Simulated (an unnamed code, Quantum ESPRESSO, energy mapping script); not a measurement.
# Spin model of VS2 from collinear orders, part 2 of 3

Wanted: the magnetic order of VS2, its couplings and an estimate of its ordering temperature, by PBE+U (3.2 eV), QE, GBRV.

PBE with U = 3.2 eV on V d, ortho-atomic projectors; plane waves, U on orthogonalised atomic orbitals unless named otherwise, collinear spin, no spin–orbit coupling.

So far. Step 3 (Parallel start in cell A (6 atoms)): The run ends ferromagnetic.

### 4. Order 2: compensated +−, cell A of 6 atoms

Level of this step: PBE with U = 3.2 eV on V d, ortho-atomic projectors, GBRV potentials (Quantum ESPRESSO).

This order reverses 4 of the 6 neighbours at 3.27 Å and 2 of the 2 neighbours at 5.93 Å, counted for an average magnetic atom.

File pw.in:

```
&control
  calculation = 'scf'
  prefix = 'pw'
  outdir = './tmp/'
  pseudo_dir = './pseudo/'
  verbosity = 'low'
/
&system
  ibrav = 0
  nat = 6
  ntyp = 3
  ecutwfc = 45
  ecutrho = 360
  nbnd = 37
  occupations = 'smearing'
  smearing = 'fd'
  degauss = 0.00367493
  nspin = 2
  starting_magnetization(1) = 0.1538
  starting_magnetization(2) = -0.1538
/
&electrons
  conv_thr = 1.5e-08
  electron_maxstep = 120
  mixing_beta = 0.3
  mixing_mode = 'plain'
/
ATOMIC_SPECIES
  V1 50.9415 V.upf
  V2 50.9415 V.upf
  S 32.0600 S.upf
CELL_PARAMETERS angstrom
  -3.26966523 0.00000000 0.00000000
  0.00000000 5.66322630 0.00000000
  1.63483261 -2.83161315 -5.93307177
ATOMIC_POSITIONS crystal
  V1 0.00000000 0.00000000 0.00000000
  V2 0.50000000 0.50000000 0.00000000
  S 0.11968833 0.78635500 0.23937667
  S 0.61968833 0.28635500 0.23937667
  S 0.88031167 0.21364500 0.76062333
  S 0.38031167 0.71364500 0.76062333
K_POINTS automatic
  7 4 7 0 0 0
HUBBARD {ortho-atomic}
U V1-3d 3.2
U V2-3d 3.2
```

Started as:

```
OMP_NUM_THREADS=1 mpirun -n 4 pw.x -nk 4 -in pw.in > pw.out
```

The log of the run:

```text
[banner, memory and clock lines left out]
Program PWSCF v.7.5 starts
[...]
unit-cell volume          =     741.3843 (a.u.)^3
     number of atoms/cell      =            6
[...]
number of electrons       =        50.00
     number of Kohn-Sham states=           37
     kinetic-energy cutoff     =      45.0000  Ry
     charge density cutoff     =     360.0000  Ry
     scf convergence threshold =      1.5E-08
[...]
Exchange-correlation=  SLA  PW   PBX  PBC
[...]
Hubbard projectors: ortho-atomic
     Hubbard parameters of DFT+U (Dudarev formulation) in eV:
[...]
atomic species   magnetization
[...]
4 Sym. Ops., with inversion, found
[...]
number of k points=   104  Fermi-Dirac smearing, width (Ry)=  0.0037
[...]
Number of occupied Hubbard levels =    6.0000
     Atomic wfc used for Hubbard projectors are orthogonalized
[...]
iteration #  1     ecut=    45.00 Ry     beta= 0.30
[...]
Number of occupied Hubbard levels =    6.6250
[...]
total energy              =    -386.31709643 Ry
     estimated scf accuracy    <       0.37773805 Ry
     total magnetization       =    -0.00 Bohr mag/cell
     absolute magnetization    =     3.60 Bohr mag/cell
     iteration #  2     ecut=    45.00 Ry     beta= 0.30
[...]
total energy              =    -386.34232553 Ry
     estimated scf accuracy    <       0.58109550 Ry
     total magnetization       =     0.00 Bohr mag/cell
     absolute magnetization    =     4.17 Bohr mag/cell
     iteration #  3     ecut=    45.00 Ry     beta= 0.30
[...]
total energy              =    -386.41186635 Ry
     estimated scf accuracy    <       0.05480124 Ry
     total magnetization       =     0.00 Bohr mag/cell
     absolute magnetization    =     3.51 Bohr mag/cell
[...]
total energy              =    -386.44298439 Ry
[...]
iteration # 25     ecut=    45.00 Ry     beta= 0.30
[...]
total energy              =    -386.44298497 Ry
     estimated scf accuracy    <       0.00000002 Ry
     total magnetization       =    -0.00 Bohr mag/cell
     absolute magnetization    =     3.40 Bohr mag/cell
     iteration # 26     ecut=    45.00 Ry     beta= 0.30
[...]
Magnetic moment per site  (integrated on atomic sphere of radius R)
     atom   1 (R=0.298)  charge= 10.6834  magn=  1.3005
     atom   2 (R=0.298)  charge= 10.6834  magn= -1.3005
     atom   3 (R=0.298)  charge=  3.9967  magn=  0.0461
     atom   4 (R=0.298)  charge=  3.9967  magn= -0.0461
     atom   5 (R=0.298)  charge=  3.9967  magn=  0.0461
     atom   6 (R=0.298)  charge=  3.9967  magn= -0.0461
     End of self-consistent calculation
     =================== HUBBARD OCCUPATIONS ===================
     ------------------------ ATOM    1 ------------------------
     Tr[ns(  1)] (up, down, total) =   2.64846  1.06311  3.71157
     Atomic magnetic moment for atom   1 =   1.58535
     SPIN  1
     eigenvalues:
       0.194  0.427  0.434  0.752  0.842
     eigenvectors (columns):
       0.951  0.122 -0.000 -0.000  0.283
      -0.000 -0.000 -0.695 -0.719 -0.000
[...]
occupation matrix ns (before diag.):
[...]
SPIN  2
     eigenvalues:
[...]
eigenvectors (columns):
[...]
occupation matrix ns (before diag.):
[...]
------------------------ ATOM    2 ------------------------
     Tr[ns(  2)] (up, down, total) =   1.06310  2.64848  3.71157
     Atomic magnetic moment for atom   2 =  -1.58538
     SPIN  1
     eigenvalues:
[...]
eigenvectors (columns):
[...]
occupation matrix ns (before diag.):
[...]
SPIN  2
     eigenvalues:
[...]
eigenvectors (columns):
[...]
occupation matrix ns (before diag.):
[...]
0.149 -0.000 -0.183  0.619  0.000
      -0.000 -0.159 -0.000  0.000  0.588
     Number of occupied Hubbard levels =    7.4231
     Number of k-points >= 100: set verbosity='high' to print the bands.
     the Fermi energy is     7.8670 ev
!    total energy              =    -386.44298519 Ry
     estimated scf accuracy    <          7.4E-09 Ry
     smearing contrib. (-TS)   =      -0.00120154 Ry
     internal energy E=F+TS    =    -386.44178366 Ry
     The total energy is F=E-TS. E is the sum of the following terms:
     one-electron contribution =    -231.28231271 Ry
     hartree contribution      =     132.99417087 Ry
     xc contribution           =     -73.12403074 Ry
     ewald contribution        =    -215.43587648 Ry
     Hubbard energy            =       0.40626540 Ry
     total magnetization       =    -0.00 Bohr mag/cell
     absolute magnetization    =     3.40 Bohr mag/cell
     convergence has been achieved in  26 iterations
```

Spin moment in the sphere by atom:

```tsv
atom	spin moment in the sphere (μB)
V1	1.30
V2	-1.30
S3	0.05
S4	-0.05
S5	0.05
S6	-0.05
```

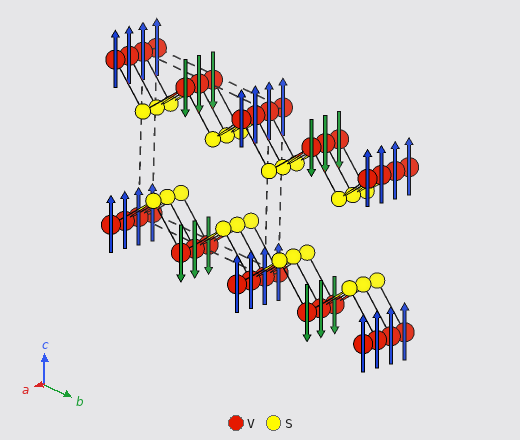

Spin moment in the sphere as arrows, the longest 1.30 μB. Up and down stand for the sign. Arrows give size and sign along the axis of quantisation, drawn up and down the page. The two directions have two colours. Bonds to atoms that aren't drawn are left out. 3×2×1 cells are drawn. Some periodic images of atoms are drawn too.

The run ends antiferromagnetic, 15.48 meV a magnetic atom below the parallel order of its cell (energies taken at zero occupation width, not the printed F).

### 5. Parallel start in cell B (9 atoms)

The parallel order again, as the reference for this cell.

File pw.in:

```
&control
  calculation = 'scf'
  prefix = 'pw'
  outdir = './tmp/'
  pseudo_dir = './pseudo/'
  verbosity = 'low'
/
&system
  ibrav = 0
  nat = 9
  ntyp = 2
  ecutwfc = 45
  ecutrho = 360
  nbnd = 57
  occupations = 'smearing'
  smearing = 'fd'
  degauss = 0.00367493
  nspin = 2
  starting_magnetization(1) = 0.1538
/
&electrons
  conv_thr = 2.2e-08
  electron_maxstep = 120
  mixing_beta = 0.3
  mixing_mode = 'plain'
/
ATOMIC_SPECIES
  V 50.9415 V.upf
  S 32.0600 S.upf
CELL_PARAMETERS angstrom
  -3.26966523 0.00000000 0.00000000
  1.63483261 -2.83161315 -5.93307177
  0.00000000 -5.66322630 5.93307177
ATOMIC_POSITIONS crystal
  V 0.33333333 0.66666667 0.66666667
  V 0.66666667 0.33333333 0.33333333
  V 0.00000000 0.00000000 0.00000000
  S 0.52423667 0.04847334 0.80909667
  S 0.85757000 0.71514000 0.47576333
  S 0.19090333 0.38180667 0.14243000
  S 0.14243000 0.28486000 0.52423667
  S 0.47576333 0.95152666 0.19090333
  S 0.80909667 0.61819333 0.85757000
K_POINTS automatic
  7 7 3 0 0 0
HUBBARD {ortho-atomic}
U V-3d 3.2
```

The log of the run:

```text
[banner, memory and clock lines left out]
Program PWSCF v.7.5 starts
[...]
unit-cell volume          =    1112.0765 (a.u.)^3
     number of atoms/cell      =            9
[...]
number of electrons       =        75.00
     number of Kohn-Sham states=           57
     kinetic-energy cutoff     =      45.0000  Ry
     charge density cutoff     =     360.0000  Ry
[...]
The total energy is F=E-TS. E is the sum of the following terms:
     one-electron contribution =    -346.46729082 Ry
     hartree contribution      =     198.94083968 Ry
     xc contribution           =    -109.62555844 Ry
     ewald contribution        =    -323.15381472 Ry
     Hubbard energy            =       0.64584758 Ry
     total magnetization       =     3.05 Bohr mag/cell
     absolute magnetization    =     5.61 Bohr mag/cell
     convergence has been achieved in  23 iterations
[key lines of the parts left out:]
!    total energy              =    -579.66056891 Ry
the Fermi energy is     8.3530 ev
```

The run ends ferromagnetic. For each magnetic atom its energy differs from the parallel run of the first cell by -0.49 meV, an error that one common reference would have brought in.

### 6. Uncompensated ++− start in cell B (9 atoms)

Reversing part of the moments probes the couplings between the two sets.

Changes to pw.in since step 5:

```diff
@@ -10,6 +10,6 @@
   nat = 9
-  ntyp = 2
+  ntyp = 3
   ecutwfc = 45
   ecutrho = 360
-  nbnd = 57
+  nbnd = 54
   occupations = 'smearing'
@@ -19,2 +19,3 @@
   starting_magnetization(1) = 0.1538
+  starting_magnetization(2) = -0.1538
 /
@@ -27,3 +28,4 @@
 ATOMIC_SPECIES
-  V 50.9415 V.upf
+  V1 50.9415 V.upf
+  V2 50.9415 V.upf
   S 32.0600 S.upf
@@ -34,5 +36,5 @@
 ATOMIC_POSITIONS crystal
-  V 0.33333333 0.66666667 0.66666667
-  V 0.66666667 0.33333333 0.33333333
-  V 0.00000000 0.00000000 0.00000000
+  V1 0.33333333 0.66666667 0.66666667
+  V1 0.66666667 0.33333333 0.33333333
+  V2 0.00000000 0.00000000 0.00000000
   S 0.52423667 0.04847334 0.80909667
@@ -46,2 +48,3 @@
 HUBBARD {ortho-atomic}
-U V-3d 3.2
+U V1-3d 3.2
+U V2-3d 3.2
```

The log of the run:

```text
[banner, memory and clock lines left out]
Program PWSCF v.7.5 starts
[...]
unit-cell volume          =    1112.0765 (a.u.)^3
     number of atoms/cell      =            9
[...]
number of electrons       =        75.00
     number of Kohn-Sham states=           54
     kinetic-energy cutoff     =      45.0000  Ry
     charge density cutoff     =     360.0000  Ry
     scf convergence threshold =      2.2E-08
[...]
estimated scf accuracy    <       0.00000488 Ry
     total magnetization       =     1.20 Bohr mag/cell
     absolute magnetization    =     5.32 Bohr mag/cell
     iteration #120     ecut=    45.00 Ry     beta= 0.30
[...]
total energy              =    -579.64283121 Ry
     estimated scf accuracy    <       0.00000486 Ry
     total magnetization       =     1.19 Bohr mag/cell
     absolute magnetization    =     5.32 Bohr mag/cell
     End of self-consistent calculation
     convergence NOT achieved after 120 iterations: stopping
```

The run stopped without converging, so none of its numbers is a property of the system.

### 7. Parallel start in cell C (6 atoms)

A new cell needs its own zero of energy.

File pw.in:

```
&control
  calculation = 'scf'
  prefix = 'pw'
  outdir = './tmp/'
  pseudo_dir = './pseudo/'
  verbosity = 'low'
/
&system
  ibrav = 0
  nat = 6
  ntyp = 2
  ecutwfc = 45
  ecutrho = 360
  nbnd = 39
  occupations = 'smearing'
  smearing = 'fd'
  degauss = 0.00367493
  nspin = 2
  starting_magnetization(1) = 0.1538
/
&electrons
  conv_thr = 1.5e-08
  electron_maxstep = 120
  mixing_beta = 0.3
  mixing_mode = 'plain'
/
ATOMIC_SPECIES
  V 50.9415 V.upf
  S 32.0600 S.upf
CELL_PARAMETERS angstrom
  3.26966523 0.00000000 0.00000000
  0.00000000 5.66322630 0.00000000
  0.00000000 0.00000000 5.93307177
ATOMIC_POSITIONS crystal
  V 0.00000000 0.00000000 0.00000000
  V 0.50000000 0.50000000 0.00000000
  S 0.50000000 0.16666667 0.76062333
  S 0.00000000 0.66666667 0.76062333
  S 0.00000000 0.33333333 0.23937667
  S 0.50000000 0.83333333 0.23937667
K_POINTS automatic
  7 4 4 0 0 0
HUBBARD {ortho-atomic}
U V-3d 3.2
```

The log of the run:

```text
[banner, memory and clock lines left out]
Program PWSCF v.7.5 starts
[...]
unit-cell volume          =     741.3843 (a.u.)^3
     number of atoms/cell      =            6
[...]
number of electrons       =        50.00
     number of Kohn-Sham states=           39
     kinetic-energy cutoff     =      45.0000  Ry
     charge density cutoff     =     360.0000  Ry
[...]
The total energy is F=E-TS. E is the sum of the following terms:
     one-electron contribution =    -230.98518234 Ry
     hartree contribution      =     132.63513877 Ry
     xc contribution           =     -73.08444158 Ry
     ewald contribution        =    -215.43587648 Ry
     Hubbard energy            =       0.43057270 Ry
     total magnetization       =     2.05 Bohr mag/cell
     absolute magnetization    =     3.74 Bohr mag/cell
     convergence has been achieved in  23 iterations
[key lines of the parts left out:]
!    total energy              =    -386.44038504 Ry
the Fermi energy is     8.3759 ev
```

The run ends ferromagnetic. For each magnetic atom its energy differs from the parallel run of the first cell by 0.15 meV, an error that one common reference would have brought in.

### 8. Order 6: compensated +−, cell C of 6 atoms

This order reverses 4 of the 6 neighbours at 3.27 Å and 0 of the 2 neighbours at 5.93 Å, counted for an average magnetic atom.

Changes to pw.in since step 7:

```diff
@@ -10,6 +10,6 @@
   nat = 6
-  ntyp = 2
+  ntyp = 3
   ecutwfc = 45
   ecutrho = 360
-  nbnd = 39
+  nbnd = 37
   occupations = 'smearing'
@@ -19,2 +19,3 @@
   starting_magnetization(1) = 0.1538
+  starting_magnetization(2) = -0.1538
 /
@@ -27,3 +28,4 @@
 ATOMIC_SPECIES
-  V 50.9415 V.upf
+  V1 50.9415 V.upf
+  V2 50.9415 V.upf
   S 32.0600 S.upf
@@ -34,4 +36,4 @@
 ATOMIC_POSITIONS crystal
-  V 0.00000000 0.00000000 0.00000000
-  V 0.50000000 0.50000000 0.00000000
+  V1 0.00000000 0.00000000 0.00000000
+  V2 0.50000000 0.50000000 0.00000000
   S 0.50000000 0.16666667 0.76062333
@@ -43,2 +45,3 @@
 HUBBARD {ortho-atomic}
-U V-3d 3.2
+U V1-3d 3.2
+U V2-3d 3.2
```

The log of the run:

```text
[banner, memory and clock lines left out]
Program PWSCF v.7.5 starts
[...]
unit-cell volume          =     741.3843 (a.u.)^3
     number of atoms/cell      =            6
[...]
number of electrons       =        50.00
     number of Kohn-Sham states=           37
     kinetic-energy cutoff     =      45.0000  Ry
     charge density cutoff     =     360.0000  Ry
[...]
The total energy is F=E-TS. E is the sum of the following terms:
     one-electron contribution =    -231.29435123 Ry
     hartree contribution      =     133.00986797 Ry
     xc contribution           =     -73.12630661 Ry
     ewald contribution        =    -215.43587648 Ry
     Hubbard energy            =       0.40508141 Ry
     total magnetization       =     0.00 Bohr mag/cell
     absolute magnetization    =     3.42 Bohr mag/cell
     convergence has been achieved in  27 iterations
[key lines of the parts left out:]
!    total energy              =    -386.44300196 Ry
the Fermi energy is     7.8478 ev
```

The run ends antiferromagnetic, 15.01 meV a magnetic atom below the parallel order of its cell (energies taken at zero occupation width, not the printed F).

[end of part 2 of 3]

[Logs and program files are shortened in this print: banners, set-up blocks, solver, clock and traceback lines can be left out without a mark of their own.]

[Logs are printed without paths, hosts, clocks, repeated set-up lines and the standing remarks that a program may print on its own settings, such as how far it seeks lower states.]

[Hosts, paths, dates, database ids (printed as entryN), source tags and the programs' standing remarks are cut or masked in the printed files.]

[Where a cell is said to come from a database of computed structures, the database is the Materials Project.]
